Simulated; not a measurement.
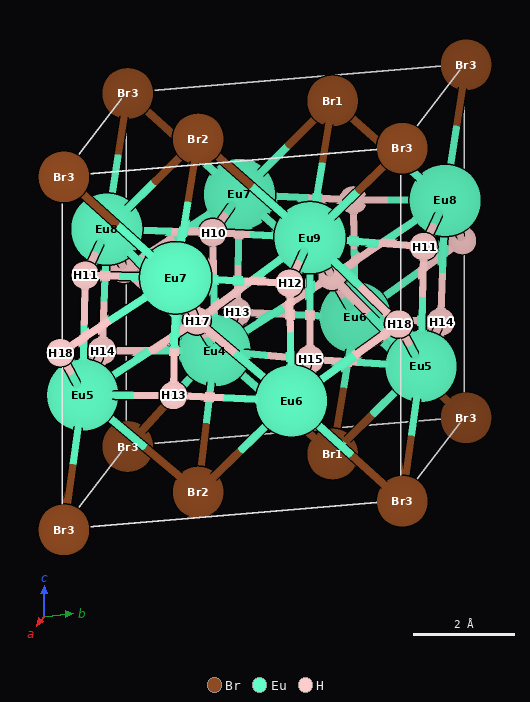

The structure as given in the input (ball-and-stick view of the cell of the calculation, seen slightly off an axis; atoms are numbered from 1 in the order of the input). An atom can appear more than once, as a periodic image.

**Run report: Eu2H3Br, geometry relaxation (part 1 of 3)**

The run: geometry relaxation of Eu2H3Br (18 atoms in the cell). Method and program: DFT PBE+U, scalar-relativistic, plane waves, PAW, Ueff = 6 eV on Eu f, spin-polarised.

The structure derives from a Materials Project entry. It belongs to a series of runs on one base structure; here: the perfect supercell shaken and relaxed. Figures and captions count atoms from 1; the log counts them from 0 in places.

## The input
```yaml
crystal:
  lattice:
    - [6.1786169041, -3.5672261328, 0.0]
    - [-6.1786169041, -3.5672261328, 0.0]
    - [0.0, 0.0, -7.2063865915]
  atoms:
    - { symbol: Br, position: [0.3285940992, 0.6723916176, 0.9996654892] }
    - { symbol: Br, position: [0.6683621115, 0.3390933804, 0.9991927958] }
    - { symbol: Br, position: [0.001479444, 1.0051520446, 0.9977927665] }
    - { symbol: Eu, position: [0.3150738884, 0.3221727541, 0.3174940066], spin: 7.35 }
    - { symbol: Eu, position: [0.6761478524, 0.9992764683, 0.303338686], spin: 7.35 }
    - { symbol: Eu, position: [0.0122356683, 0.6798891366, 0.3109961201], spin: 7.35 }
    - { symbol: Eu, position: [0.9982650971, 0.3348289937, 0.684297983], spin: 7.35 }
    - { symbol: Eu, position: [0.3332117551, 1.0058896174, 0.6919420365], spin: 7.35 }
    - { symbol: Eu, position: [0.6716125819, 0.6702494564, 0.6935801523], spin: 7.35 }
    - { symbol: H, position: [0.3332241026, 0.3188209754, 0.6565633906] }
    - { symbol: H, position: [0.671722384, 1.0061080593, 0.641165489] }
    - { symbol: H, position: [-0.005548807, 0.6707003187, 0.6407153459] }
    - { symbol: H, position: [0.9899638281, 0.3267196829, 0.3497717581] }
    - { symbol: H, position: [0.3347437025, 0.9928103223, 0.3488635207] }
    - { symbol: H, position: [0.6700602169, 0.6696954127, 0.3487954249] }
    - { symbol: H, position: [0.337100806, 0.6718963754, 0.5048288303] }
    - { symbol: H, position: [0.6681116176, 0.3350718899, 0.4846683468] }
    - { symbol: H, position: [-0.0048178135, 0.9934879997, 0.499219029] }
basis:
  ecutwfc: 420
  xc_grid: 2
kpoints:
  mp_grid: { grid: [2, 2, 2], shift: [0.0, 0.0, 0.0] }
hamiltonian:
  xc: pbe
  hubbard: { sites: [{ species: Eu, l: f, u_eff: 6.0 }] }
scf:
  occupations: { method: gaussian, width: 0.02 }
  lower_state_search: "off"
output:
  forces: true
  stress: false
  eigenvalues: true
  populations: true
magnetization:
  spin_polarized: true
relax:
  adjacent_minimum: "off"
  f_tol: 0.03
  max_steps: 25
```

Command:
```bash
dft run input.yaml --threads 8 --pin off --max-ram 14336MiB --backend cpu --events-out ev --progress --plain --runs-dir out
```

## The program's output
```
Br: projections on atomic orbitals take those of the free atom [Ar 3d10] 4s2 4p5, of charge +0.00 (hamiltonian.pseudopotentials.projection_atoms); the dataset's partial waves leave at most 2.8e-6 of an orbital's norm unspanned inside its sphere
Eu: projections on atomic orbitals take those of the free atom [Kr 4d10] 4f7 5s2 5p6 5d0 6s2, of charge +0.00 (hamiltonian.pseudopotentials.projection_atoms); the dataset's partial waves leave at most 1.0e-3 of an orbital's norm unspanned inside its sphere
H: projections on atomic orbitals take those of the free atom 1s1, of charge +0.00 (hamiltonian.pseudopotentials.projection_atoms); the dataset's partial waves leave at most 1.2e-11 of an orbital's norm unspanned inside its sphere
Engine: dft, aarch64-unknown-linux-gnu
Pseudopotentials: kind: paw
Pseudopotential: Br, paw, valence charge 7, recommended cutoff 420 eV (normal), Br.paw
Pseudopotential: Eu, paw, valence charge 17, recommended cutoff 420 eV (normal), Eu.paw
Pseudopotential: H, paw, valence charge 1, recommended cutoff 420 eV (normal), H.paw
Functional definition: PBE
  parameter kappa = 0.804
  parameter beta = 0.06672455060314922
  exchange = pbe_x(kappa = kappa, mu = beta*pi^2/3)
  correlation = pbe_c(beta = beta)
Crystal: 18 atoms, lattice volume = 317.665 Å³
Basis set: ecut = 420 eV, 6151 PW (Γ), exchange–correlation on 96×96×100 points (8 copies of the dense FFT grid, shifted against one another)
Bands: 107, of which v1, the nominal top of the filled ones, is band 66 counted from 1 (65 counted from 0)
Symmetry: 1 space group operations
Space group: P1 (ITA 1), of the structure as read, at distance tolerance 6.8e-5 Å
Magnetic group: BNS 1.1 (UNI 1), of the structure as read, at distance tolerance 6.8e-5 Å
k-points: 8
Non-local potential: Br, projectors of the file, l = 0: 2, l = 1: 2, l = 2: 2
Non-local potential: Eu, projectors of the file, l = 0: 3, l = 1: 2, l = 2: 2, l = 3: 3
Non-local potential: H, projectors of the file, l = 0: 2, l = 1: 1
PAW form: soft (Blöchl's): semilocal exchange-correlation on the pseudo side does not see the compensation charge
PAW one-centre angular grid: Br, 110 points (default); XC on 64 Gauss nodes
PAW one-centre angular grid: Eu, 590 points (default); XC on 64 Gauss nodes
PAW one-centre angular grid: H, 110 points (default); XC on 64 Gauss nodes
Initial density: superposition of atomic densities (chi_scale 0.1, normalization cell, long waves kept (reshape's long-wave potential 0.65 eV rms))
Starting moments: Σ|m| = 44.1 μB on 6 of 18 sites
Initial wavefunctions: pseudopotential atomic-orbital guess
Functional: x = pbe(κ = 0.804, μ = 0.2195149727645171), c = pbe(β = 0.06672455060314922)
SCF iter   1: F=—  HF=-61106.375107 eV  |F-HF|=—  |Δ(HF+E_count)|=         —  Δρ=2.81e-1 (↑2.81e-1 ↓2.04e-1)  dr2=5.04e1  dr2_m=1.68e2  M=42.000 μB ∫|m|=44.155 μB  β_m=1.00  ethr=3.10e-3  ⟨swp⟩=7.1  Hψ=7548  notcnv=0
preconditioner: auto → Resta (q_TF=auto, 2.357 Å⁻¹)  ε∞=4.1  [insulator: Δε(μ)=0.420 eV  Ē_g=12.911 eV  σ=0.020 eV  W_gap=1.00  n_scr=70 (ndim 8)  ℏωp=22.8 eV  f_vac=0.000  D(μ)=0.00/eV (n_scr^D=0)  ε∞_Penn≈4.1]
spin=Collinear: Resta preconditioning applied to the charge; magnetization (m = ρ↑ − ρ↓) channel mixes plain (no charge-response kernel on spin).
SCF iter   2: F=—  HF=-61065.168424 eV  |F-HF|=—  |Δ(HF+E_count)|=    4.12e1  Δρ=5.66e-2 (↑5.66e-2 ↓2.71e-2)  dr2=1.64e1  dr2_m=3.72e0  M=42.000 μB ∫|m|=43.081 μB  β_m=1.00  ethr=3.10e-3  ⟨swp⟩=4.9  Hψ=4947  notcnv=0  defer=240
SCF iter   3: F=—  HF=-61074.077775 eV  |F-HF|=—  |Δ(HF+E_count)|=    8.91e0  Δρ=1.10e-2 (↑1.10e-2 ↓8.06e-3)  dr2=2.39e0  dr2_m=3.03e-2  M=42.000 μB ∫|m|=42.719 μB  β_m=1.00  ethr=3.10e-3  ⟨swp⟩=9.8  Hψ=6489  notcnv=0  defer=246
SCF iter   4: F=—  HF=-61089.675183 eV  |F-HF|=—  |Δ(HF+E_count)|=    1.56e1  Δρ=7.23e-3 (↑7.23e-3 ↓5.59e-3)  dr2=3.81e-1  dr2_m=3.03e-2  M=42.000 μB ∫|m|=42.651 μB  β_m=0.30  ethr=1.81e-3  ⟨swp⟩=7.1  Hψ=5296  notcnv=0  defer=265
SCF iter   5: F=—  HF=-61099.412918 eV  |F-HF|=—  |Δ(HF+E_count)|=    9.74e0  Δρ=5.59e-3 (↑2.91e-3 ↓5.59e-3)  dr2=1.30e-1  dr2_m=3.47e-2  M=42.000 μB ∫|m|=42.630 μB  β_m=0.30  ethr=2.88e-4  ⟨swp⟩=5.9  Hψ=4342  notcnv=0  defer=266
SCF iter   6: F=—  HF=-61103.084395 eV  |F-HF|=—  |Δ(HF+E_count)|=    3.67e0  Δρ=6.09e-3 (↑6.09e-3 ↓4.47e-3)  dr2=2.36e-2  dr2_m=7.62e-2  M=42.000 μB ∫|m|=42.599 μB  β_m=0.30  ethr=9.82e-5  ⟨swp⟩=7.9  Hψ=5091  notcnv=0  defer=296
SCF iter   7: F=—  HF=-61105.204378 eV  |F-HF|=—  |Δ(HF+E_count)|=    2.12e0  Δρ=4.46e-3 (↑2.99e-3 ↓4.46e-3)  dr2=1.06e-2  dr2_m=3.89e-2  M=42.000 μB ∫|m|=42.602 μB  β_m=0.30  ethr=1.78e-5  ⟨swp⟩=5.1  Hψ=4075  notcnv=0  defer=275
SCF iter   8: F=—  HF=-61106.170990 eV  |F-HF|=—  |Δ(HF+E_count)|=   9.67e-1  Δρ=3.62e-3 (↑3.62e-3 ↓3.49e-3)  dr2=8.30e-4  dr2_m=3.66e-2  M=42.000 μB ∫|m|=42.594 μB  β_m=0.30  ethr=8.00e-6  ⟨swp⟩=6.6  Hψ=4191  notcnv=0  defer=279
SCF iter   9: F=—  HF=-61106.620841 eV  |F-HF|=—  |Δ(HF+E_count)|=   4.50e-1  Δρ=2.94e-3 (↑2.58e-3 ↓2.94e-3)  dr2=4.42e-4  dr2_m=2.22e-2  M=42.000 μB ∫|m|=42.595 μB  β_m=0.30  ethr=6.29e-7  ⟨swp⟩=3.7  Hψ=4164  notcnv=0  defer=260
SCF iter  10: F=—  HF=-61106.842024 eV  |F-HF|=—  |Δ(HF+E_count)|=   2.21e-1  Δρ=2.31e-3 (↑2.28e-3 ↓2.31e-3)  dr2=2.38e-5  dr2_m=1.53e-2  M=42.000 μB ∫|m|=42.595 μB  β_m=0.30  ethr=3.35e-7  ⟨swp⟩=5.1  Hψ=3968  notcnv=0  defer=265
Mixer restart at iter 10: flushing history
spin-set hold released at iteration 10 (site moments contracting): the magnetisation degrees of freedom join the quasi-Newton model from the next iteration; the mixer history was flushed
SCF iter  11: F=—  HF=-61106.952389 eV  |F-HF|=—  |Δ(HF+E_count)|=   1.10e-1  Δρ=1.86e-3 (↑1.75e-3 ↓1.86e-3)  dr2=5.59e-5  dr2_m=9.45e-3  M=42.000 μB ∫|m|=42.596 μB  β_m=0.65  ethr=1.70e-8  ⟨swp⟩=23.3  Hψ=16726  notcnv=0
SCF iter  12: F=—  HF=-61107.066877 eV  |F-HF|=—  |Δ(HF+E_count)|=   1.14e-1  Δρ=6.34e-4 (↑6.34e-4 ↓2.81e-4)  dr2=3.12e-4  dr2_m=6.03e-4  M=42.000 μB ∫|m|=42.598 μB  β_m=0.72  ethr=1.81e-8  ⟨swp⟩=4.5  Hψ=5281  notcnv=0  defer=49
SCF iter  13: F=—  HF=-61107.066893 eV  |F-HF|=—  |Δ(HF+E_count)|=   1.61e-5  Δρ=1.60e-4 (↑7.79e-5 ↓1.60e-4)  dr2=9.82e-5  dr2_m=1.83e-5  M=42.000 μB ∫|m|=42.601 μB  β_m=0.68  ethr=1.81e-8  ⟨swp⟩=3.9  Hψ=3893  notcnv=0  defer=125
SCF iter  14: F=—  HF=-61107.066868 eV  |F-HF|=—  |Δ(HF+E_count)|=   2.52e-5  Δρ=6.79e-5 (↑2.34e-5 ↓6.79e-5)  dr2=9.56e-6  dr2_m=4.76e-6  M=42.000 μB ∫|m|=42.601 μB  β_m=0.84  ethr=1.70e-8  ⟨swp⟩=11.6  Hψ=10301  notcnv=0
SCF iter  15: F=-61107.066871 eV  HF=-61107.066872 eV  |F-HF|=9.20e-7  |Δ(HF+E_count)|=   3.82e-6  Δρ=1.78e-5 (↑1.12e-5 ↓1.78e-5)  dr2=7.73e-7  dr2_m=4.35e-7  M=42.000 μB ∫|m|=42.601 μB  ethr=7.24e-9  ⟨swp⟩=7.5  Hψ=7485  notcnv=0
SCF 1 converged in 15 iterations: F = -61107.066871 eV  dr2 = 7.73e-7
  greatest PAW one-centre occupation: 1.000 electrons in one spin orbital (limit 2), on the Eu atom at site 5 (counted from 0), in its partial waves of l = 0
relax step   1: F+E_penalty+E_count = -61107.06687092 eV  Δ(F+E_penalty+E_count) = +0.000e0 eV  max|allowed force component| = 6.457e-1 eV/Å  Δτ_max = 0.0000 Å  (15 SCF iters, dr2 threshold 2.25e-5 eV, accepted)
Initial density: handed on by an earlier stage of this run
Starting moments: Σ|m| = 44.1 μB on 6 of 18 sites; this step starts from the density that it was given
Initial wavefunctions: those handed on with the density
iter 1 solved again at ethr=1.30e-3 eV; its pass at ethr=3.10e-3 eV (dr2=1.71e0 eV) is discarded
SCF iter   1: F=—  HF=-61094.943684 eV  |F-HF|=—  |Δ(HF+E_count)|=         —  Δρ=9.38e-2 (↑9.38e-2 ↓6.94e-2)  dr2=1.72e0  dr2_m=1.93e1  M=42.000 μB ∫|m|=42.600 μB  β_m=0.30  ethr=1.30e-3  ⟨swp⟩=1.3  Hψ=8591  notcnv=0  defer=236
preconditioner: auto → Resta (q_TF=auto, 2.357 Å⁻¹)  ε∞=3.7  [insulator: Δε(μ)=0.753 eV  Ē_g=13.786 eV  σ=0.020 eV  W_gap=1.00  n_scr=70 (ndim 8)  ℏωp=22.8 eV  f_vac=0.001  D(μ)=0.00/eV (n_scr^D=0)  ε∞_Penn≈3.7]
spin=Collinear: Resta preconditioning applied to the charge; magnetization (m = ρ↑ − ρ↓) channel mixes plain (no charge-response kernel on spin).
SCF iter   2: F=—  HF=-61100.661361 eV  |F-HF|=—  |Δ(HF+E_count)|=    5.72e0  Δρ=6.65e-2 (↑6.65e-2 ↓5.12e-2)  dr2=5.34e-1  dr2_m=1.01e1  M=42.000 μB ∫|m|=42.601 μB  β_m=0.65  ethr=1.30e-3  ⟨swp⟩=3.4  Hψ=3285  notcnv=0  defer=236
SCF iter   3: F=—  HF=-61107.198891 eV  |F-HF|=—  |Δ(HF+E_count)|=    6.54e0  Δρ=4.27e-3 (↑4.27e-3 ↓3.41e-3)  dr2=4.38e-2  dr2_m=3.06e-2  M=42.000 μB ∫|m|=42.585 μB  β_m=0.66  ethr=4.05e-4  ⟨swp⟩=5.8  Hψ=5780  notcnv=0  defer=229
SCF iter   4: F=—  HF=-61107.195739 eV  |F-HF|=—  |Δ(HF+E_count)|=   3.15e-3  Δρ=1.93e-3 (↑1.93e-3 ↓1.05e-3)  dr2=1.13e-2  dr2_m=3.74e-3  M=42.000 μB ∫|m|=42.603 μB  β_m=0.57  ethr=3.32e-5  ⟨swp⟩=6.3  Hψ=4911  notcnv=0  defer=223
SCF iter   5: F=—  HF=-61107.188966 eV  |F-HF|=—  |Δ(HF+E_count)|=   6.77e-3  Δρ=3.91e-4 (↑3.87e-4 ↓3.91e-4)  dr2=5.78e-4  dr2_m=2.59e-4  M=42.000 μB ∫|m|=42.599 μB  β_m=0.78  ethr=8.53e-6  ⟨swp⟩=4.6  Hψ=3587  notcnv=0  defer=222
SCF iter   6: F=—  HF=-61107.188775 eV  |F-HF|=—  |Δ(HF+E_count)|=   1.91e-4  Δρ=7.02e-5 (↑7.02e-5 ↓6.22e-5)  dr2=2.63e-5  dr2_m=6.44e-6  M=42.000 μB ∫|m|=42.599 μB  β_m=0.73  ethr=4.38e-7  ⟨swp⟩=3.1  Hψ=3228  notcnv=0  defer=222
SCF iter   7: F=-61107.188777 eV  HF=-61107.188781 eV  |F-HF|=4.03e-6  |Δ(HF+E_count)|=   5.94e-6  Δρ=3.75e-5 (↑3.75e-5 ↓1.66e-5)  dr2=7.37e-6  dr2_m=1.05e-6  M=42.000 μB ∫|m|=42.599 μB  ethr=1.97e-8  ⟨swp⟩=18.2  Hψ=11831  notcnv=0
SCF 2 converged in 7 iterations: F = -61107.188777 eV  dr2 = 7.37e-6
  greatest PAW one-centre occupation: 1.000 electrons in one spin orbital (limit 2), on the Eu atom at site 8 (counted from 0), in its partial waves of l = 0
relax step   2: F+E_penalty+E_count = -61107.18877683 eV  Δ(F+E_penalty+E_count) = -1.219e-1 eV  max|allowed force component| = 4.741e-1 eV/Å  Δτ_max = 0.1950 Å  (7 SCF iters, dr2 threshold 2.61e-5 eV, accepted)
```

The PBE+U relaxation behind this (18 atoms in its input) took 33 s of wall time on 8 threads of Arm Neoverse V1, with a peak memory of 1.7 GiB. The host was shared, so the time is rough. The program was a development build.
